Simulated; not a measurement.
# BeH2 (Ibam): Zr_Be, q = 0, part 2 of 2

Wanted: the geometry of Zr_Be at charge 0 in BeH2 (Ibam), and the states that it brings. We take a cell of 72 host atoms with 1 Be taken out and 1 Zr put in.

Plane-wave PAW DFT, PBEsol; relaxation and single points of a defect supercell.

So far: The starting structure; Geometry, PBEsol.

## Step 2: Geometry, PBEsol (continued)

Level of this step: plane-wave PAW DFT, PBEsol; relaxation of all atoms of a defect supercell; PAW set soft_1.

The steps of the relaxation:

```
step  energy less that of the first step (eV)  largest force component (eV/Å)
   1                                   0.0000                          9.5497
   2                                  -7.1430                          4.1409
   3                                 -10.5525                          1.2657
   4                                 -11.7832                          0.1949
   5                                 -11.9768                          0.1885
   6                                 -12.0417                          0.0920
   7                                 -12.0000                          0.2601
   8                                 -12.0579                          0.0359
   9                                 -12.0678                          0.0693
  10                                 -12.0764                          0.1184
  11                                 -12.1153                          0.2537
  12                                 -12.1515                          0.1916
  13                                 -12.0990                          0.3165
  14                                 -12.1919                          0.0644
  15                                 -12.1830                          0.3846
  16                                 -12.2018                          0.0675
  17                                 -12.2014                          0.0488
  18                                 -12.2038                          0.0110
```

Relaxation steps 7, 13, 15, 17 were tried and not accepted.

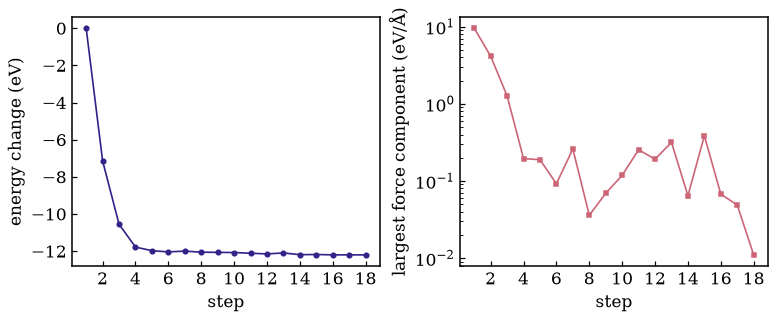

Energy and largest force along the relaxation.

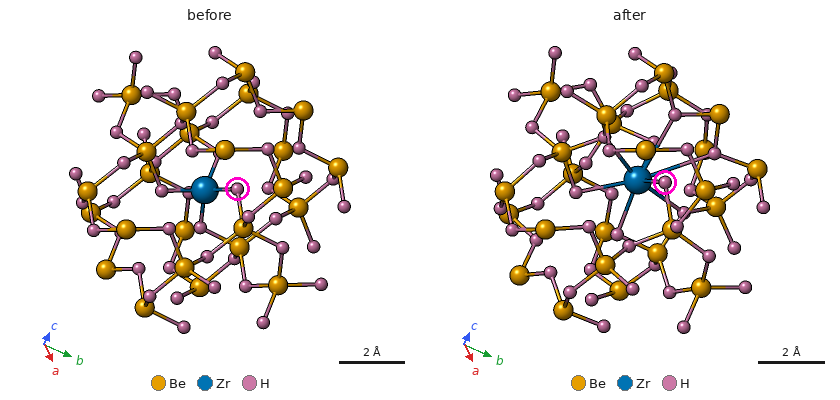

Before and after: the atoms that start within 5 Å of the centre. H37, which moves most, is ringed if it is among them.

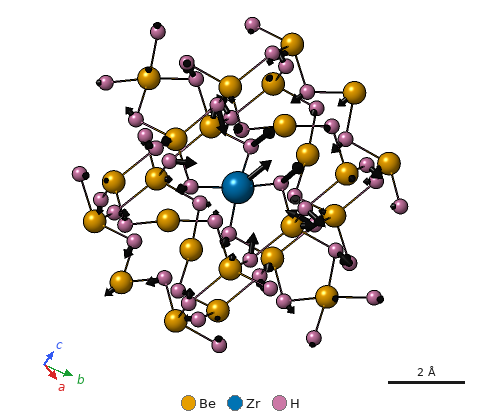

Displacements in the relaxation from the typed sites near the centre, exaggerated, the mean shift taken out; the longest in the cell stands for 0.83 Å.

The atoms that moved most (Å, from the sites as typed, ahead of the random displacement, the mean shift of all atoms taken out):

```
atom      dx      dy      dz  length
 H37   0.429   0.707   0.063   0.830
 H28   0.430  -0.705  -0.066   0.829
 Zr5   0.519   0.000   0.000   0.519
 H53  -0.191   0.013  -0.409   0.452
 H44  -0.190  -0.014   0.408   0.451
 H50   0.053   0.154   0.392   0.425
 H47   0.052  -0.153  -0.392   0.424
 H32   0.030  -0.235  -0.313   0.392
```

The largest force component ends at 0.0110 eV/Å, within the tolerance of 0.02 eV/Å. The energy fell by 12.20 eV, counted from the randomly displaced start.

Neighbours of Zr5 at the end:

```
atom  distance (Å)
 H28         1.898
 H37         1.898
 H65         1.954
 H33         1.954
 H53         2.166
 H44         2.166
 H35         2.502
 H67         2.506
 H49         2.550
 H46         2.552
```

## Step 3: Single point

This run also reports how far each state near the gap is spread.

q0.point/input.yaml

```yaml
crystal:
  checkpoint: "../q0.relax.run"
  host: checkpoint
basis:
  ecutwfc: 420
  xc_grid: 2
hamiltonian:
  xc: pbesol
  pseudopotentials: { kind: paw, paw: { folder: soft_1 }, xc_functional: pbe }
kpoints:
  mp_grid: { grid: [1, 1, 1] }
scf:
  occupations: { method: fixed }
  max_iter: 80
output:
  forces: true
  eigenvalues: true
  charged_corrections:
    epsilon: [3.63, 3.74, 3.59]
    static_epsilon: [4.37, 5.16, 5.26]
    defect_position: [0.125, 0.625, 0.875]
  eigenstates: { localisation: true }
  populations: true
  band_densities: [{ bands: [v1, v1] }, { bands: [c1, c1] }]
  write_density: true
  write_potential: true
  volumetric_format: npy
checkpoint:
  read: "../q0.relax.run"
  write: "../q0.point.run"
  compress: false
  write_wavefunctions: false
  write_every: 100000
```

Command:

```
dft run input.yaml --threads 4 --pin off --max-ram 15073MiB --backend cpu --events-out ev --progress --plain --runs-dir out
```

Numbers of over 12 decimals in the logs are rounded to 6 here.

Log:

```text
[...]
crystal.checkpoint: the structure is that of <dir>, a `relax` run, at its step 18: its result, under pbesol at a charge of 0 e; 72 atoms read, 0 with a starting moment; crystal.structure_sha256 for this input is
[...]
Crystal: 72 atoms, lattice volume = 527.078 Å³
Basis set: ecut = 420 eV, 10297 PW (Γ), exchange–correlation on 160×120×144 points (8 copies of the dense FFT grid, shifted against one another)
Bands: 125, of which v1, the nominal top of the filled ones, is band 53 counted from 1 (52 counted from 0)
Symmetry: 1 space group operations
[...]
k-points: 1
[...]
Stability of the state it starts from, as read at its close in the unpolarized treatment: not read negative (Ritz values of 1 − χ₀K, real part plus size of imaginary part, from 1.1 to 1.3, by its mixing steps under no symmetry)
[...]
SCF iter   1: F=—  HF=-6957.897680 eV  |F-HF|=—  |Δ(HF+E_count)|=         —  Δρ=2.92e-6  dr2=6.21e-8  ethr=1.85e-10  ⟨swp⟩=3.0  Hψ=262  notcnv=0
[...]
SCF iter   2: F=-6957.897680 eV  HF=-6957.897680 eV  |F-HF|=1.73e-8  |Δ(HF+E_count)|=   2.51e-8  Δρ=1.83e-6  dr2=2.36e-8  ethr=5.86e-11  ⟨swp⟩=7.0  Hψ=391  notcnv=0
SCF 1 converged in 2 iterations: F = -6957.897680 eV  dr2 = 2.36e-8
[...]
SCF converged after 2 iterations
Free energy (F): -6957.897680 eV
[...]
Internal energy: -6957.897680 eV  (E = F + TS)
E sigma→0 (E₀):  -6957.897680 eV
Fermi energy:    2.712635 eV
[...]
--- Forces (eV/Å), atoms counted from 1 ---
  atom   1  Be    -0.00040355     0.00213044    -0.00191769
  atom   2  Be    -0.00183494     0.00286006    -0.00370921
  [... 2 atoms left out ...]
  atom   5  Zr    -0.01101078     0.00100560    -0.00235860
  [... 7 atoms left out ...]
  atom  13  Be     0.00222687     0.00666203     0.00692357
  [... 14 atoms left out ...]
  atom  28  H      0.00313027    -0.00168673     0.00524378
  [... 4 atoms left out ...]
  atom  33  H      0.00461821     0.00328917    -0.00339431
  [... 3 atoms left out ...]
  atom  37  H     -0.00019212     0.00315606     0.00403034
  [... 6 atoms left out ...]
  atom  44  H      0.00524520     0.00107975    -0.00499627
  [... 1 atom left out ...]
  atom  46  H     -0.00494766    -0.00110354    -0.00196448
  [... 2 atoms left out ...]
  atom  49  H     -0.00391566     0.00230641     0.00207112
  [... 3 atoms left out ...]
  atom  53  H      0.00413296    -0.00124033     0.00400365
  [... 11 atoms left out ...]
  atom  65  H      0.00107985    -0.00210856    -0.00008684
  [... 7 atoms left out ...]
  max |Σ_I F_I| component: 1.67e-5 eV/Å
--- Band table (eV) ---
[...]
--- Löwdin populations: 72 sites ---
  site symbol       q [e]
     0     Be      0.5799
     1     Be      0.5824
  [... 2 atoms left out ...]
     4     Zr     11.9728
  [... 7 atoms left out ...]
    12     Be      0.5679
  [... 14 atoms left out ...]
    27      H      1.3713
  [... 4 atoms left out ...]
    32      H      1.3647
  [... 3 atoms left out ...]
    36      H      1.3713
  [... 6 atoms left out ...]
    43      H      1.5009
  [... 1 atom left out ...]
    45      H      1.5273
  [... 2 atoms left out ...]
    48      H      1.5273
  [... 3 atoms left out ...]
    52      H      1.5010
  [... 11 atoms left out ...]
    64      H      1.3646
  [... 7 atoms left out ...]
  spilling = 0.056501 (of n_electrons = 106.000000)
--- Band densities, each state counted as filled ---
  window                                       electrons  max residual (eV)  cut levels
  bands: [v1, v1]                               2.000000             1.0e-9           0
  bands: [c1, c1]                               2.000000             5.5e-5           0
```

It took 1.9 s on 4 threads of Arm Neoverse V1, shared host; peak memory 0.62 GiB; 6.4 s of CPU time.

From eigenstates.tsv, first k-point; energies on the run's zero. The participation number counts the atoms that a state is spread over, of 72; bands count from 0.

```
spin  band  energy (eV)  occupation  participation  largest share on  share
both    47       -0.859        2.00           39.8               H31   0.05
both    48       -0.782        2.00           45.5               H64   0.04
both    49       -0.572        2.00           33.9               H65   0.07
both    50       -0.519        2.00           17.1               H37   0.13
both    51        0.139        2.00           17.4               H38   0.11
both    52        2.713        2.00            8.1               Zr5   0.32
both    53        3.956        0.00            9.1               Zr5   0.30
both    54        4.073        0.00           12.9               Zr5   0.24
both    55        4.373        0.00           15.3               Zr5   0.22
both    56        4.718        0.00           53.4               Zr5   0.07
both    57        4.947        0.00           33.2               Zr5   0.12
```

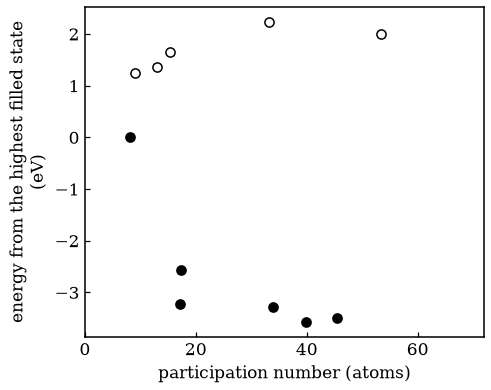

States next to the filling edge at the first k-point: energy against spread. Filled marks are occupied, open marks empty.

Under PBEsol at the zone centre alone, the highest filled state is spread over 8 of 72 atoms, and the lowest empty one, 1.24 eV above it, is spread over 9 of 72 atoms.

Valence electrons by atom (Löwdin), nearest atoms first, with the excess over far atoms of the same element, which can also hold differences between inequivalent host sites (the log counts sites from 0):

```
atom  distance from the centre (Å)  electrons  excess
 Zr5                          0.51     11.973       -
 H65                          1.54      1.365  -0.226
 H33                          1.55      1.365  -0.226
 H28                          2.18      1.371  -0.220
 H37                          2.18      1.371  -0.220
 H44                          2.28      1.501  -0.090
 H53                          2.28      1.501  -0.090
 H49                          2.35      1.527  -0.064
```

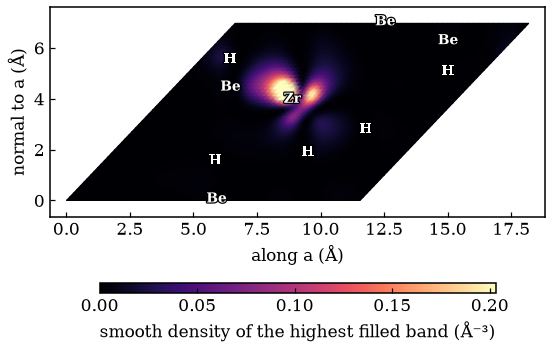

Smooth density of the highest filled band in the ac plane at fractional y = 0.625, through the centre, with atoms of Be and Zr and H within 0.45 Å of it.

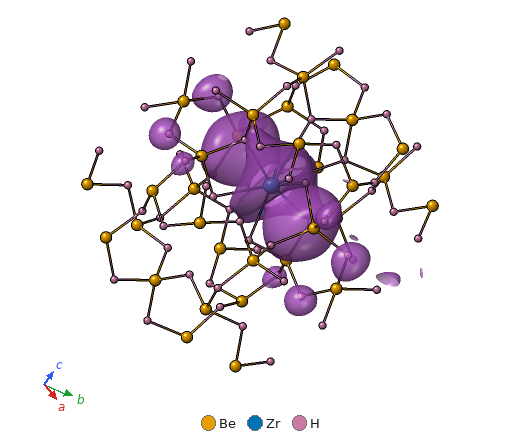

Surface of smooth density of the highest filled band = 0.011 Å⁻³, which holds about 70 % of the integral of its size. Atoms within 5.5 Å of the centre are drawn.

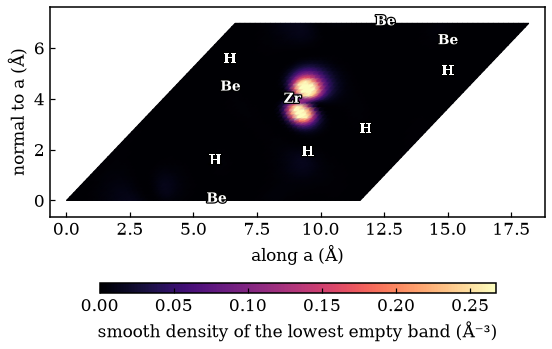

Smooth density of the lowest empty band in the ac plane at fractional y = 0.625, through the centre, with atoms of Be and Zr and H within 0.45 Å of it.

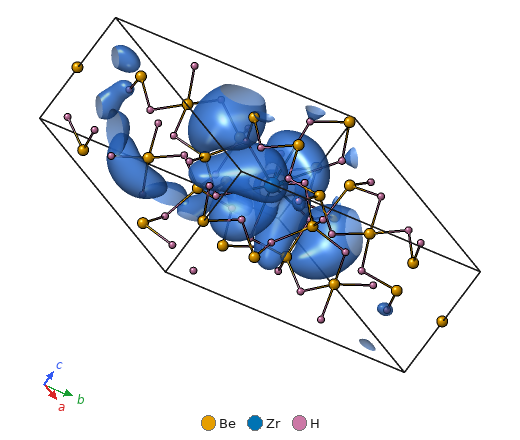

Surface of smooth density of the lowest empty band = 0.0089 Å⁻³, which holds about 70 % of the integral of its size. Bonds to atoms that aren't drawn are left out.

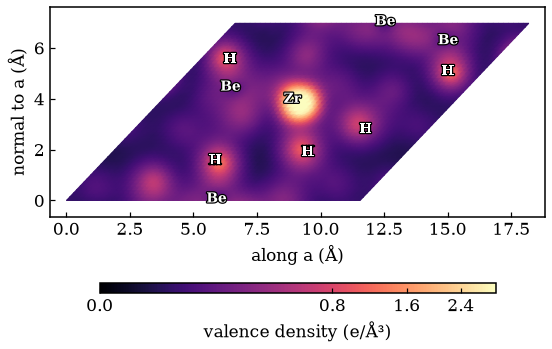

Valence density in the ac plane at fractional y = 0.625, through the centre, with atoms of Be and Zr and H within 0.45 Å of it. It is the smooth field of the valence electrons, not physical close to the nuclei. The colour scale is stretched toward low values.

## Step 4: Single point

q0.s4/input.yaml

```yaml
crystal:
  checkpoint: "../q0.relax.run"
  host: checkpoint
basis:
  ecutwfc: 420
  xc_grid: 2
hamiltonian:
  xc: pbesol
  pseudopotentials: { kind: paw, paw: { folder: soft_1 }, xc_functional: pbe }
kpoints:
  mp_grid: { grid: [1, 1, 1] }
scf:
  occupations: { method: fixed }
  max_iter: 80
  eigensolver: { kind: davidson }
output:
  forces: true
  eigenvalues: true
  charged_corrections:
    epsilon: [3.63, 3.74, 3.59]
    static_epsilon: [4.37, 5.16, 5.26]
    defect_position: [0.125, 0.625, 0.875]
checkpoint:
  write: "../q0.s4.run"
  compress: false
  write_wavefunctions: false
  write_every: 100000
```

Log:

```text
[...]
davidson cushion auto → on  (no smearing: the cushion is to keep the highest requested band from converging to the state above it; pin scf.eigensolver.cushion to override)
Crystal: 72 atoms, lattice volume = 527.078 Å³
Basis set: ecut = 420 eV, 10297 PW (Γ), exchange–correlation on 160×120×144 points (8 copies of the dense FFT grid, shifted against one another)
Bands: 125, of which v1, the nominal top of the filled ones, is band 53 counted from 1 (52 counted from 0)
Symmetry: 1 space group operations
[...]
k-points: 1
[...]
SCF iter   1: F=—  HF=-6970.254482 eV  |F-HF|=—  |Δ(HF+E_count)|=         —  Δρ=8.63e-2  dr2=3.54e1  ethr=1.00e-1  ⟨swp⟩=6.0  Hψ=540  notcnv=0
[...]
SCF iter   3: F=—  HF=-6957.906216 eV  |F-HF|=—  |Δ(HF+E_count)|=    3.12e0  Δρ=5.44e-3  dr2=2.96e-1  ethr=2.01e-4  ⟨swp⟩=7.0  Hψ=336  notcnv=0
[...]
--- Forces (eV/Å), atoms counted from 1 ---
  atom   1  Be    -0.00040613     0.00212426    -0.00192071
  atom   2  Be    -0.00184036     0.00284759    -0.00371514
  [... 2 atoms left out ...]
  atom   5  Zr    -0.01088912     0.00107847    -0.00225423
  [... 7 atoms left out ...]
  atom  13  Be     0.00220468     0.00670097     0.00692658
  [... 14 atoms left out ...]
  atom  28  H      0.00313161    -0.00168188     0.00524358
  [... 4 atoms left out ...]
  atom  33  H      0.00462673     0.00330365    -0.00337663
  [... 3 atoms left out ...]
  atom  37  H     -0.00019664     0.00313999     0.00402639
  [... 6 atoms left out ...]
  atom  44  H      0.00526555     0.00107151    -0.00496464
  [... 1 atom left out ...]
  atom  46  H     -0.00490659    -0.00112440    -0.00196855
  [... 2 atoms left out ...]
  atom  49  H     -0.00390390     0.00231398     0.00207433
  [... 3 atoms left out ...]
  atom  53  H      0.00413018    -0.00120852     0.00399282
  [... 11 atoms left out ...]
  atom  65  H      0.00106673    -0.00211048    -0.00006096
  [... 7 atoms left out ...]
  max |Σ_I F_I| component: 3.93e-5 eV/Å
--- Band table (eV) ---
[...]
[key lines of the parts left out:]
SCF converged after 9 iterations
Free energy (F): -6957.897680 eV
Fermi energy:    2.712608 eV
```

Wall time 2.8 s (4 threads); peak memory 0.7 GiB; 9.4 s of CPU time.

## Step 5: Single point

q0.s5/input.yaml, as its differences from q0.s4/input.yaml of step 4:

```diff
@@ -14,3 +14,3 @@
   max_iter: 80
-  eigensolver: { kind: davidson }
+  mixing: { algorithm: broyden }
 output:
@@ -23,3 +23,3 @@
 checkpoint:
-  write: "../q0.s4.run"
+  write: "../q0.s5.run"
   compress: false
```

Log:

```text
[...]
Crystal: 72 atoms, lattice volume = 527.078 Å³
Basis set: ecut = 420 eV, 10297 PW (Γ), exchange–correlation on 160×120×144 points (8 copies of the dense FFT grid, shifted against one another)
Bands: 125, of which v1, the nominal top of the filled ones, is band 53 counted from 1 (52 counted from 0)
Symmetry: 1 space group operations
[...]
k-points: 1
[...]
SCF iter   1: F=—  HF=-6970.328145 eV  |F-HF|=—  |Δ(HF+E_count)|=         —  Δρ=8.63e-2  dr2=3.54e1  ethr=3.10e-3  ⟨swp⟩=4.0  Hψ=477  notcnv=0  defer=69
[...]
SCF iter  10: F=-6957.897680 eV  HF=-6957.897680 eV  |F-HF|=6.43e-9  |Δ(HF+E_count)|=   9.40e-8  Δρ=1.39e-6  dr2=1.20e-8  ethr=9.43e-11  ⟨swp⟩=5.0  Hψ=221  notcnv=0
SCF 1 converged in 10 iterations: F = -6957.897680 eV  dr2 = 1.20e-8
[...]
SCF converged after 10 iterations
[...]
--- Forces (eV/Å), atoms counted from 1 ---
  atom   1  Be    -0.00040485     0.00212351    -0.00192034
  atom   2  Be    -0.00184039     0.00285106    -0.00371273
  [... 2 atoms left out ...]
  atom   5  Zr    -0.01099645     0.00102831    -0.00235930
  [... 7 atoms left out ...]
  atom  13  Be     0.00222696     0.00666504     0.00693986
  [... 14 atoms left out ...]
  atom  28  H      0.00311434    -0.00168834     0.00521869
  [... 4 atoms left out ...]
  atom  33  H      0.00460882     0.00329374    -0.00337499
  [... 3 atoms left out ...]
  atom  37  H     -0.00018619     0.00316919     0.00403892
  [... 6 atoms left out ...]
  atom  44  H      0.00523151     0.00107340    -0.00498808
  [... 1 atom left out ...]
  atom  46  H     -0.00493329    -0.00111362    -0.00197175
  [... 2 atoms left out ...]
  atom  49  H     -0.00388914     0.00231204     0.00206370
  [... 3 atoms left out ...]
  atom  53  H      0.00412126    -0.00122795     0.00400459
  [... 11 atoms left out ...]
  atom  65  H      0.00107709    -0.00209911    -0.00008785
  [... 7 atoms left out ...]
  max |Σ_I F_I| component: 1.85e-5 eV/Å
--- Band table (eV) ---
[...]
[key lines of the parts left out:]
Free energy (F): -6957.897680 eV
Fermi energy:    2.712632 eV
```

It took 2.8 s on 4 threads; peak memory 0.64 GiB; 9.8 s of CPU time.

## Step 6: A series in threads

q0.s0/input.yaml, as its differences from q0.s5/input.yaml of step 5:

```diff
@@ -14,3 +14,2 @@
   max_iter: 80
-  mixing: { algorithm: broyden }
 output:
@@ -23,3 +22,3 @@
 checkpoint:
-  write: "../q0.s5.run"
+  write: "../q0.s0.run"
   compress: false
```

Single points on the same structure, on Arm Neoverse V1, shared host:

```
setting  threads  energy less the last (eV)  largest force (eV/Å)  SCF cycles   time  peak memory (GiB)
      1        1                     0.0000                 0.011           9  7.7 s               0.62
      2        2                     0.0000                 0.011           9  4.2 s               0.63
      4        4                     0.0000                 0.011           9  2.6 s               0.64
      8        4                     0.0000                 0.011           9  2.4 s               0.64
```

From the caveats of place-levels on the PBEsol run of this state at the zone centre alone, each cut to its opening words:

- charge 0: its only k-point is the zone centre, where a defect's energies can be off by tenths of an eV or more
- charge 0: its alignment with the host at atomic sites is doubtful: the mean over the far sites moves by +0.1666 eV from their farther parts to their nearer, more than [...]

## Step 7: Outcome

- charge: 0
- total moment: none, the run has no spin polarisation
- energy gained in the first finished relaxation of this state as set up: 12.20 eV, from the randomly displaced start
- largest displacement from the ideal sites: 0.83 Å
- neighbours of Zr5: H 1.90, H 1.90, H 1.95, H 1.95, H 2.17, H 2.17 Å
- move of Zr5 off its site: 0.52 Å
- highest filled state at the first k-point: spread over 8 of 72 atoms
- lowest empty state at the first k-point: 1.24 eV above it, spread over 9 of 72 atoms

What this shows: At charge 0 the cell relaxes by 12.20 eV from its start (a figure that depends in part on that start) in its first finished relaxation; after the last one (PBEsol) atoms stand up to 0.83 Å from the ideal sites; at the first k-point the highest filled state is spread over 8 of 72 atoms and the lowest empty one lies 1.24 eV above it. place-levels (PBEsol) holds charge 0 at 0 μB, and puts (+1/0) at 2.80 eV and (0/−1) at 4.38 eV above the valence top, with a gap of 4.98 eV. The energy fell by 12.204 eV from the randomly displaced start; against the sites as typed, H37 ends farthest off, by 0.83 Å, once the mean shift is taken out. What this leaves open: sampling at the zone centre alone can move energies of charged and open-shell states by tenths of an eV or more in cells of this size; the images are only 8.0 Å apart; PBEsol makes the gap too small and tends to spread out bound carriers.

[Logs are printed without paths, hosts, clocks, repeated set-up lines and the standing remarks that a program may print on its own settings, such as how far it seeks lower states.]

[Hosts, paths, dates, database ids (printed as entryN), source tags and the programs' standing remarks are cut or masked in the printed files.]

[A defect's name tells the site on which it was built; relaxed atoms can leave that site.]

[For some hosts the program warned that the k-mesh of the response run may be too coarse for force constants and the static dielectric constant; such warnings are not shown here.]
